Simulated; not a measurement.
# Na2W4O13 (P-1): the host for defect calculations, part 4 of 4

Aim: the runs on the perfect crystal Na2W4O13 (P-1) that a defect calculation needs first.

Plane-wave PAW DFT, LDA; relaxation of the host's cell and atoms; PAW set soft_1 (the session's first sound run).

So far. Step 3 (Dielectric tensors of the host): The principal values of the electronic dielectric tensor are 3.57, 4.49 and 5.32. The principal values of the static dielectric tensor are 7.80, 19.49 and 22.38.

**7. Defect free supercell relaxed from displaced atoms**

This step: plane-wave PAW DFT, LDA; relaxation of the defect-free supercell from random displacements, a test of the host's stability; PAW set soft_1.

Input file pristine.rattled/input.yaml:

```yaml
crystal:
  lattice:
    - [7.6105416455, -0.0008063145, 0.0122661818]
    - [-0.0592736405, 8.2103038243, 0.0514398417]
    - [-1.8703239681, -0.7811570503, 8.0372517042]
  atoms:
    - { symbol: Na, position: [0.3537816362, 0.683722259, 0.4236094478] }
    - { symbol: Na, position: [0.1462183638, 0.316277741, 0.5763905522] }
    - { symbol: W, position: [0.4788412725, 0.6346648601, 0.8236638129] }
    - { symbol: W, position: [0.0211587275, 0.3653351399, 0.1763361871] }
    - { symbol: W, position: [0.4283541347, 0.0273784555, 0.8025775284] }
    - { symbol: W, position: [0.0716458653, 0.9726215445, 0.1974224716] }
    - { symbol: O, position: [0.4985602978, 0.8450861935, 0.9934489807] }
    - { symbol: O, position: [0.3043190785, 0.9866224379, 0.1870884003] }
    - { symbol: O, position: [0.218328229, 0.6458699148, 0.8410781605] }
    - { symbol: O, position: [0.281671771, 0.3541300852, 0.1589218395] }
    - { symbol: O, position: [0.0, 0.5, 0.0] }
    - { symbol: O, position: [0.4176145518, 0.4930302142, 0.6497791789] }
    - { symbol: O, position: [0.0823854482, 0.5069697858, 0.3502208211] }
    - { symbol: O, position: [0.4109562141, 0.1630689889, 0.6509010478] }
    - { symbol: O, position: [0.0772719784, 0.1846848214, 0.3129255616] }
    - { symbol: O, position: [0.1956809215, 0.0133775621, 0.8129115997] }
    - { symbol: O, position: [0.0014397022, 0.1549138065, 0.0065510193] }
    - { symbol: O, position: [0.0890437859, 0.8369310111, 0.3490989522] }
    - { symbol: O, position: [0.4227280216, 0.8153151786, 0.6870744384] }
    - { symbol: Na, position: [0.8537816362, 0.683722259, 0.4236094478] }
    - { symbol: Na, position: [0.6462183638, 0.316277741, 0.5763905522] }
    - { symbol: W, position: [0.9788412725, 0.6346648601, 0.8236638129] }
    - { symbol: W, position: [0.5211587275, 0.3653351399, 0.1763361871] }
    - { symbol: W, position: [0.9283541347, 0.0273784555, 0.8025775284] }
    - { symbol: W, position: [0.5716458653, 0.9726215445, 0.1974224716] }
    - { symbol: O, position: [0.9985602978, 0.8450861935, 0.9934489807] }
    - { symbol: O, position: [0.8043190785, 0.9866224379, 0.1870884003] }
    - { symbol: O, position: [0.718328229, 0.6458699148, 0.8410781605] }
    - { symbol: O, position: [0.781671771, 0.3541300852, 0.1589218395] }
    - { symbol: O, position: [0.5, 0.5, 0.0] }
    - { symbol: O, position: [0.9176145518, 0.4930302142, 0.6497791789] }
    - { symbol: O, position: [0.5823854482, 0.5069697858, 0.3502208211] }
    - { symbol: O, position: [0.9109562141, 0.1630689889, 0.6509010478] }
    - { symbol: O, position: [0.5772719784, 0.1846848214, 0.3129255616] }
    - { symbol: O, position: [0.6956809215, 0.0133775621, 0.8129115997] }
    - { symbol: O, position: [0.5014397022, 0.1549138065, 0.0065510193] }
    - { symbol: O, position: [0.5890437859, 0.8369310111, 0.3490989522] }
    - { symbol: O, position: [0.9227280216, 0.8153151786, 0.6870744384] }
basis:
  ecutwfc: 420
  xc_grid: 2
hamiltonian:
  xc: lda
  pseudopotentials: { kind: paw, paw: { folder: soft_1 }, xc_functional: pbe }
kpoints:
  mp_grid: { grid: [1, 1, 1] }
scf:
  occupations: { method: fermi_dirac, width: 0.01 }
  max_iter: 80
output:
  forces: true
relax:
  f_tol: 0.01
  max_steps: 120
  random_displacement: { amplitude: 0.08, seed: 5281 }
checkpoint:
  write: "../pristine.rattled.run"
  compress: false
  write_wavefunctions: false
  write_every: 100000
```

Command:

```bash
$ dft run input.yaml --threads 4 --pin off --max-ram 15073MiB --backend cpu --events-out ev --progress --plain --runs-dir out
```

Numbers of over 12 decimals in the logs are rounded to 6 here.

What it wrote:

```text
[...]
Crystal: 38 atoms, lattice volume = 502.701 Å³
Basis set: ecut = 420 eV, 9833 PW (Γ), exchange–correlation on 108×120×120 points (8 copies of the dense FFT grid, shifted against one another)
Bands: 190, of which v1, the nominal top of the filled ones, is band 152 counted from 1 (151 counted from 0)
Symmetry: 1 space group operations
k-points: 1
[...]
SCF iter   1: F=—  HF=-101386.824388 eV  |F-HF|=—  |Δ(HF+E_count)|=         —  Δρ=1.16e-1  dr2=9.67e1  ethr=3.10e-3  ⟨swp⟩=6.0  Hψ=647  notcnv=0  defer=26
[...]
SCF iter  13: F=-101362.505672 eV  HF=-101362.505672 eV  |F-HF|=4.87e-7  |Δ(HF+E_count)|=   6.28e-7  Δρ=1.52e-5  dr2=1.12e-6  ethr=8.22e-10  ⟨swp⟩=4.0  Hψ=570  notcnv=0
SCF 1 converged in 13 iterations: F = -101362.505672 eV  dr2 = 1.12e-6
[...]
relax step   1: F+E_penalty+E_count = -101362.50567179 eV  Δ(F+E_penalty+E_count) = +0.000e0 eV  max|allowed force component| = 6.534e0 eV/Å  Δτ_max = 0.0000 Å  (13 SCF iters, dr2 threshold 2.50e-6 eV, accepted)
[...]
relax step   2: F+E_penalty+E_count = -101365.18420158 eV  Δ(F+E_penalty+E_count) = -2.679e0 eV  max|allowed force component| = 1.268e0 eV/Å  Δτ_max = 0.1501 Å  (8 SCF iters, dr2 threshold 1.00e-4 eV, accepted)
relax step   3: F+E_penalty+E_count = -101365.56298877 eV  Δ(F+E_penalty+E_count) = -3.788e-1 eV  max|allowed force component| = 7.574e-1 eV/Å  Δτ_max = 0.2000 Å  (8 SCF iters, dr2 threshold 1.00e-4 eV, accepted)
relax step   4: F+E_penalty+E_count = -101365.65972987 eV  Δ(F+E_penalty+E_count) = -9.674e-2 eV  max|allowed force component| = 2.296e-1 eV/Å  Δτ_max = 0.0812 Å  (7 SCF iters, dr2 threshold 3.59e-5 eV, accepted)
relax step   5: F+E_penalty+E_count = -101365.69818657 eV  Δ(F+E_penalty+E_count) = -3.846e-2 eV  max|allowed force component| = 1.612e-1 eV/Å  Δτ_max = 0.0594 Å  (8 SCF iters, dr2 threshold 4.85e-6 eV, accepted)
relax step   6: F+E_penalty+E_count = -101365.70391050 eV  Δ(F+E_penalty+E_count) = -5.724e-3 eV  max|allowed force component| = 8.367e-2 eV/Å  Δτ_max = 0.0244 Å  (7 SCF iters, dr2 threshold 2.39e-6 eV, accepted)
relax step   7: F+E_penalty+E_count = -101365.70579715 eV  Δ(F+E_penalty+E_count) = -1.887e-3 eV  max|allowed force component| = 3.523e-2 eV/Å  Δτ_max = 0.0078 Å  (6 SCF iters, dr2 threshold 1.89e-6 eV, accepted)
relax step   8: F+E_penalty+E_count = -101365.70626553 eV  Δ(F+E_penalty+E_count) = -4.684e-4 eV  max|allowed force component| = 2.083e-2 eV/Å  Δτ_max = 0.0041 Å  (6 SCF iters, dr2 threshold 2.20e-7 eV, accepted)
relax step   9: F+E_penalty+E_count = -101365.70649882 eV  Δ(F+E_penalty+E_count) = -2.333e-4 eV  max|allowed force component| = 1.482e-2 eV/Å  Δτ_max = 0.0040 Å  (7 SCF iters, accepted)
relax step  10: F+E_penalty+E_count = -101365.70658190 eV  Δ(F+E_penalty+E_count) = -8.308e-5 eV  max|allowed force component| = 2.795e-2 eV/Å  Δτ_max = 0.0128 Å  (8 SCF iters, accepted)
relax step  11: F+E_penalty+E_count = -101365.70688431 eV  Δ(F+E_penalty+E_count) = -3.024e-4 eV  max|allowed force component| = 2.112e-2 eV/Å  Δτ_max = 0.0129 Å  (6 SCF iters, dr2 threshold 3.95e-7 eV, accepted)
relax step  12: F+E_penalty+E_count = -101365.70096573 eV  Δ(F+E_penalty+E_count) = +5.919e-3 eV  max|allowed force component| = 2.177e-1 eV/Å  Δτ_max = 0.1359 Å  (10 SCF iters, dr2 threshold 2.55e-7 eV, rejected (line search))
relax step  13: F+E_penalty+E_count = -101365.71079446 eV  Δ(F+E_penalty+E_count) = -3.910e-3 eV  max|allowed force component| = 5.538e-2 eV/Å  Δτ_max = 0.0679 Å  (9 SCF iters, accepted)
relax step  14: F+E_penalty+E_count = -101365.71278305 eV  Δ(F+E_penalty+E_count) = -1.989e-3 eV  max|allowed force component| = 7.277e-2 eV/Å  Δτ_max = 0.0369 Å  (7 SCF iters, dr2 threshold 1.75e-6 eV, accepted)
relax step  15: F+E_penalty+E_count = -101365.70670147 eV  Δ(F+E_penalty+E_count) = +6.082e-3 eV  max|allowed force component| = 1.988e-1 eV/Å  Δτ_max = 0.1401 Å  (8 SCF iters, dr2 threshold 5.30e-6 eV, rejected (line search))
relax step  16: F+E_penalty+E_count = -101365.71211052 eV  Δ(F+E_penalty+E_count) = +6.725e-4 eV  max|allowed force component| = 2.702e-1 eV/Å  Δτ_max = 0.0653 Å  (11 SCF iters, rejected (line search))
relax step  17: F+E_penalty+E_count = -101365.72045200 eV  Δ(F+E_penalty+E_count) = -7.669e-3 eV  max|allowed force component| = 8.393e-2 eV/Å  Δτ_max = 0.0327 Å  (9 SCF iters, accepted)
relax step  18: F+E_penalty+E_count = -101365.73327700 eV  Δ(F+E_penalty+E_count) = -1.283e-2 eV  max|allowed force component| = 1.552e-1 eV/Å  Δτ_max = 0.0736 Å  (8 SCF iters, dr2 threshold 7.04e-6 eV, accepted)
relax step  19: F+E_penalty+E_count = -101365.73840166 eV  Δ(F+E_penalty+E_count) = -5.125e-3 eV  max|allowed force component| = 1.104e-1 eV/Å  Δτ_max = 0.0202 Å  (6 SCF iters, dr2 threshold 2.41e-5 eV, accepted)
relax step  20: F+E_penalty+E_count = -101365.64602792 eV  Δ(F+E_penalty+E_count) = +9.237e-2 eV  max|allowed force component| = 6.895e-1 eV/Å  Δτ_max = 0.1131 Å  (8 SCF iters, dr2 threshold 6.17e-6 eV, rejected (line search))
relax step  21: F+E_penalty+E_count = -101365.73789515 eV  Δ(F+E_penalty+E_count) = +5.065e-4 eV  max|allowed force component| = 2.397e-1 eV/Å  Δτ_max = 0.0280 Å  (11 SCF iters, rejected (line search))
relax step  22: F+E_penalty+E_count = -101365.74160755 eV  Δ(F+E_penalty+E_count) = -3.206e-3 eV  max|allowed force component| = 3.404e-2 eV/Å  Δτ_max = 0.0137 Å  (9 SCF iters, accepted)
relax step  23: F+E_penalty+E_count = -101365.74071425 eV  Δ(F+E_penalty+E_count) = +8.933e-4 eV  max|allowed force component| = 7.362e-2 eV/Å  Δτ_max = 0.0199 Å  (9 SCF iters, dr2 threshold 1.10e-7 eV, rejected (line search))
relax step  24: F+E_penalty+E_count = -101365.74254366 eV  Δ(F+E_penalty+E_count) = -9.361e-4 eV  max|allowed force component| = 3.666e-2 eV/Å  Δτ_max = 0.0098 Å  (8 SCF iters, accepted)
relax step  25: F+E_penalty+E_count = -101365.74325460 eV  Δ(F+E_penalty+E_count) = -7.109e-4 eV  max|allowed force component| = 1.622e-2 eV/Å  Δτ_max = 0.0171 Å  (8 SCF iters, dr2 threshold 1.28e-7 eV, accepted)
SCF iter   1: F=—  HF=-101365.742928 eV  |F-HF|=—  |Δ(HF+E_count)|=         —  Δρ=1.83e-4  dr2=1.30e-4  ethr=2.42e-7  ⟨swp⟩=3.0  Hψ=336  notcnv=0  defer=32
[...]
SCF iter   6: F=-101365.743294 eV  HF=-101365.743294 eV  |F-HF|=1.81e-8  |Δ(HF+E_count)|=   7.63e-8  Δρ=2.85e-6  dr2=5.09e-8  ethr=3.29e-11  ⟨swp⟩=2.0  Hψ=587  notcnv=0
SCF 26 converged in 6 iterations: F = -101365.743294 eV  dr2 = 5.09e-8
relax step  26: F+E_penalty+E_count = -101365.74329429 eV  Δ(F+E_penalty+E_count) = -3.969e-5 eV  max|allowed force component| = 8.864e-3 eV/Å  Δτ_max = 0.0014 Å  (6 SCF iters, accepted)
SCF converged after 6 iterations
Free energy (F): -101365.743294 eV
[...]
Internal energy: -101365.743294 eV  (E = F + TS)
E sigma→0 (E₀):  -101365.743294 eV
Fermi energy:    6.907817 eV
[...]
--- Forces (eV/Å), atoms counted from 1 ---
  atom   1  Na     0.00078376    -0.00082095     0.00108096
  atom   2  Na     0.00020932     0.00113111     0.00028122
  atom   3  W      0.00435857    -0.00418848    -0.00688063
  atom   4  W     -0.00009756    -0.00190005     0.00245816
  atom   5  W     -0.00446133     0.00807373     0.00559822
  atom   6  W      0.00103996     0.00194108    -0.00295994
  atom   7  O     -0.00005455    -0.00462592    -0.00510336
  atom   8  O     -0.00573092    -0.00114598    -0.00118415
  atom   9  O     -0.00886425    -0.00017294     0.00023817
  atom  10  O      0.00471472    -0.00015470    -0.00191255
  atom  11  O     -0.00176293     0.00056516    -0.00295607
  atom  12  O      0.00108380     0.00289379     0.00628860
  atom  13  O     -0.00070716    -0.00026691    -0.00180459
  atom  14  O     -0.00089122    -0.00040109    -0.00014477
  atom  15  O      0.00196134    -0.00181027    -0.00310007
  atom  16  O      0.00820433    -0.00108266     0.00018031
  atom  17  O      0.00140425     0.00640026     0.00831363
  atom  18  O     -0.00029693    -0.00063672     0.00048544
  atom  19  O     -0.00001698    -0.00172515    -0.00026431
  atom  20  Na     0.00014035    -0.00129002     0.00131069
  atom  21  Na     0.00037199     0.00128051     0.00039682
  atom  22  W      0.00526378    -0.00230935    -0.00140756
  atom  23  W     -0.00210325    -0.00582403    -0.00019336
  atom  24  W     -0.00443691     0.00488523     0.00315855
  atom  25  W      0.00030867     0.00615720    -0.00534400
  atom  26  O      0.00006085    -0.00250011     0.00040515
  atom  27  O      0.00113089    -0.00040902    -0.00080958
  atom  28  O     -0.00477285    -0.00040114    -0.00087093
  atom  29  O     -0.00125794    -0.00006987    -0.00128904
  atom  30  O     -0.00020816    -0.00341692     0.00471793
  atom  31  O      0.00166181     0.00317406     0.00522046
  atom  32  O     -0.00080645    -0.00188208    -0.00238937
  atom  33  O     -0.00030657     0.00375105    -0.00407080
  atom  34  O      0.00114254     0.00303266    -0.00358342
  atom  35  O      0.00035699    -0.00066705    -0.00010264
  atom  36  O      0.00106193     0.00508752     0.00321098
  atom  37  O     -0.00031764    -0.00424218     0.00523284
  atom  38  O      0.00181502    -0.00646000    -0.00210082
  max |Σ_I F_I| component: 1.06e-4 eV/Å
--- Relaxed structure (26 steps of the walk, 20 accepted, 0 SCFs on fresh bases) ---
  F+E_penalty+E_count = -101365.74329429 eV   max|allowed force component| = 8.864e-3 eV/Å
  atoms:
    - { symbol: Na, position: [0.355207, 0.684388, 0.424038] }
    - { symbol: Na, position: [0.144943, 0.315753, 0.575508] }
    - { symbol: W, position: [0.469646, 0.622246, 0.815273] }
    - { symbol: W, position: [0.029152, 0.359916, 0.177750] }
    - { symbol: W, position: [0.430813, 0.026730, 0.801436] }
    - { symbol: W, position: [0.062068, 0.963938, 0.197611] }
    - { symbol: O, position: [0.501595, 0.831651, 1.007753] }
    - { symbol: O, position: [0.302238, 1.005800, 0.200388] }
    - { symbol: O, position: [0.214160, 0.661099, 0.839351] }
    - { symbol: O, position: [0.282175, 0.371427, 0.137630] }
    - { symbol: O, position: [-0.006136, 0.481975, -0.025690] }
    - { symbol: O, position: [0.414349, 0.491820, 0.632499] }
    - { symbol: O, position: [0.086292, 0.513564, 0.340648] }
    - { symbol: O, position: [0.405855, 0.163064, 0.650380] }
    - { symbol: O, position: [0.076001, 0.192007, 0.313231] }
    - { symbol: O, position: [0.203569, 0.000854, 0.832689] }
    - { symbol: O, position: [0.005548, 0.148822, 0.008758] }
    - { symbol: O, position: [0.089381, 0.837940, 0.358076] }
    - { symbol: O, position: [0.424735, 0.818142, 0.689856] }
    - { symbol: Na, position: [0.855237, 0.684493, 0.424062] }
    - { symbol: Na, position: [0.644951, 0.315698, 0.575498] }
    - { symbol: W, position: [0.969633, 0.622252, 0.815286] }
    - { symbol: W, position: [0.529189, 0.359925, 0.177730] }
    - { symbol: W, position: [0.930816, 0.026734, 0.801477] }
    - { symbol: W, position: [0.562038, 0.963924, 0.197610] }
    - { symbol: O, position: [1.001703, 0.831697, 1.007708] }
    - { symbol: O, position: [0.802203, 1.005684, 0.200334] }
    - { symbol: O, position: [0.714190, 0.661104, 0.839570] }
    - { symbol: O, position: [0.782145, 0.371416, 0.137393] }
    - { symbol: O, position: [0.493621, 0.481855, -0.025851] }
    - { symbol: O, position: [0.914182, 0.491755, 0.632580] }
    - { symbol: O, position: [0.586484, 0.513646, 0.340534] }
    - { symbol: O, position: [0.905816, 0.163036, 0.650405] }
    - { symbol: O, position: [0.576141, 0.192028, 0.313219] }
    - { symbol: O, position: [0.703612, 0.000872, 0.832794] }
    - { symbol: O, position: [0.505484, 0.148798, 0.008765] }
    - { symbol: O, position: [0.589302, 0.837968, 0.358088] }
    - { symbol: O, position: [0.924604, 0.818131, 0.689878] }
```

Elapsed: 53 s, on 4 threads of Arm Neoverse V1, shared host; peak memory 0.59 GiB.

The steps of the relaxation (22 of 26):

```
step  energy less that of the first step (eV)  largest force component (eV/Å)
   1                                   0.0000                          6.5335
   2                                  -2.6785                          1.2685
   3                                  -3.0573                          0.7574
   5                                  -3.1925                          0.1612
   6                                  -3.1982                          0.0837
   7                                  -3.2001                          0.0352
   8                                  -3.2006                          0.0208
   9                                  -3.2008                          0.0148
  11                                  -3.2012                          0.0211
  12                                  -3.1953                          0.2177
  13                                  -3.2051                          0.0554
  14                                  -3.2071                          0.0728
  15                                  -3.2010                          0.1988
  16                                  -3.2064                          0.2702
  18                                  -3.2276                          0.1552
  19                                  -3.2327                          0.1104
  20                                  -3.1404                          0.6895
  21                                  -3.2322                          0.2397
  22                                  -3.2359                          0.0340
  24                                  -3.2369                          0.0367
  25                                  -3.2376                          0.0162
  26                                  -3.2376                          0.0089
```

Relaxation steps 12, 15, 16, 20, 21, 23 were tried and not accepted.

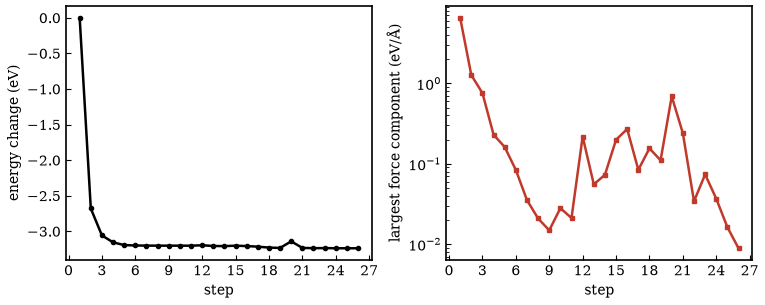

Energy and largest force along the relaxation.

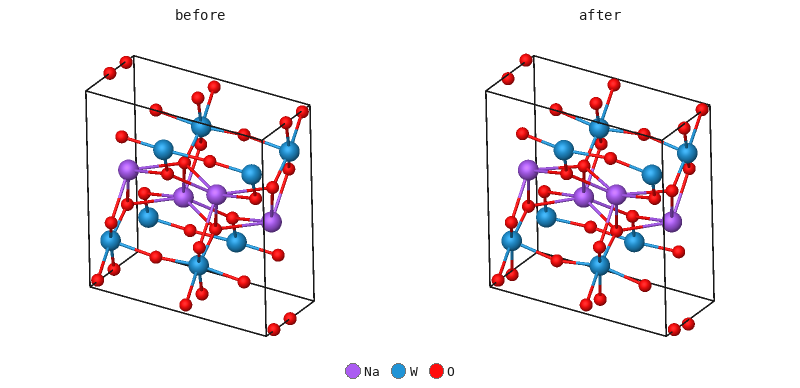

The structure before and after the relaxation, drawn at the same scale. Bonds to atoms that aren't drawn are left out.

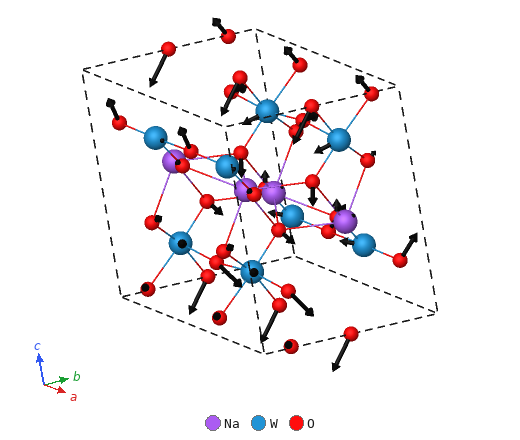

Displacements in the relaxation from the typed sites, exaggerated, the mean shift taken out; the longest in the cell stands for 0.24 Å. Bonds to atoms that aren't drawn are left out. Some periodic images of atoms are drawn too.

The atoms that moved most (Å, from the sites as typed, ahead of the random displacement, the mean shift of all atoms taken out):

```
atom      dx      dy      dz  length
 O30   0.002  -0.126  -0.199   0.236
 O11   0.004  -0.125  -0.198   0.234
 O29   0.044   0.162  -0.162   0.233
 O10   0.044   0.162  -0.161   0.232
 O35   0.025  -0.115   0.169   0.206
 O16   0.025  -0.115   0.168   0.205
  O8  -0.041   0.150   0.118   0.195
 O27  -0.041   0.149   0.117   0.194
```

The relaxed structure:

```xyz
38
Lattice="7.6105 -0.0008 0.0123 -0.0593 8.2103 0.0514 -1.8703 -0.7812 8.0373" Properties=species:S:1:pos:R:3 pbc="T T T"
Na    1.8697    5.2875    3.4477
Na    0.0080    2.1427    4.6435
W     2.0126    4.4716    6.5903
W    -0.1319    2.8161    1.4475
W     1.7782   -0.4069    6.4480
W     0.0456    7.7598    1.6386
O     1.8833    6.0405    8.1485
O     1.8658    8.1011    1.6660
O     0.0208    4.7720    6.7827
O     1.8681    2.9418    1.1287
O    -0.0272    3.9772   -0.1818
O     1.9413    3.5436    5.1139
O    -0.0108    3.9503    2.7654
O     1.8627    0.8304    5.2406
O    -0.0188    1.3317    2.5283
O    -0.0082   -0.6436    6.6951
O     0.0170    1.2150    0.0781
O    -0.0391    6.6000    2.9221
O     1.8937    6.1780    5.5918
Na    5.6751    5.2879    3.4540
Na    3.8133    2.1419    4.6496
W     5.8177    4.4712    6.5966
W     3.6737    2.8158    1.4535
W     5.5834   -0.4073    6.4545
W     3.8507    7.7593    1.6447
O     5.6895    6.0405    8.1543
O     5.6709    8.0998    1.6717
O     3.8259    4.7714    6.7906
O     5.6736    2.9415    1.1330
O     3.7765    3.9760   -0.1769
O     5.7451    3.5426    5.1207
O     3.7961    3.9507    2.7706
O     5.6676    0.8298    5.2470
O     3.7875    1.3315    2.5344
O     3.7972   -0.6440    6.7020
O     3.8218    1.2144    0.0843
O     3.7655    6.5998    2.9284
O     5.6979    6.1775    5.5982
```

The relaxation ends 85 meV an atom lower than the displaced start, with a largest force component of 0.0089 eV/Å.

**8. Summary of results**

- primitive cell vectors, lengths: 3.805, 8.211, 8.289 Å
- electronic dielectric constant: principal values (3.57, 4.49, 5.32)
- static dielectric constant: principal values (7.80, 19.49, 22.38)
- gap on the k-mesh of the response run (PBEsol): 1.76 eV
- supercell relaxed in its symmetry less the displaced and relaxed one: 0.037 eV
- energy an atom at the zone centre alone less that on the dense mesh: 0.034 eV

Step 7: The energy fell by 3.238 eV from the randomly displaced start; against the sites as typed, O30 ends farthest off, by 0.24 Å, once the mean shift is taken out. The displaced cell ends 0.037 eV lower and has lost symmetry (within 0.06 Å): a slightly distorted structure lies below the symmetric one at these k-points. The k-mesh can miss the band edges, so this gap is an upper bound at this level. All at zero temperature.

[Logs are printed without paths, hosts, clocks, repeated set-up lines and the standing remarks that a program may print on its own settings, such as how far it seeks lower states.]

[Hosts, paths, dates, database ids (printed as entryN), source tags and the programs' standing remarks are cut or masked in the printed files.]

[Runs of the host that timed out are not shown.]

[For some hosts the program warned that the k-mesh of the response run may be too coarse for force constants and the static dielectric constant; such warnings are not always shown.]
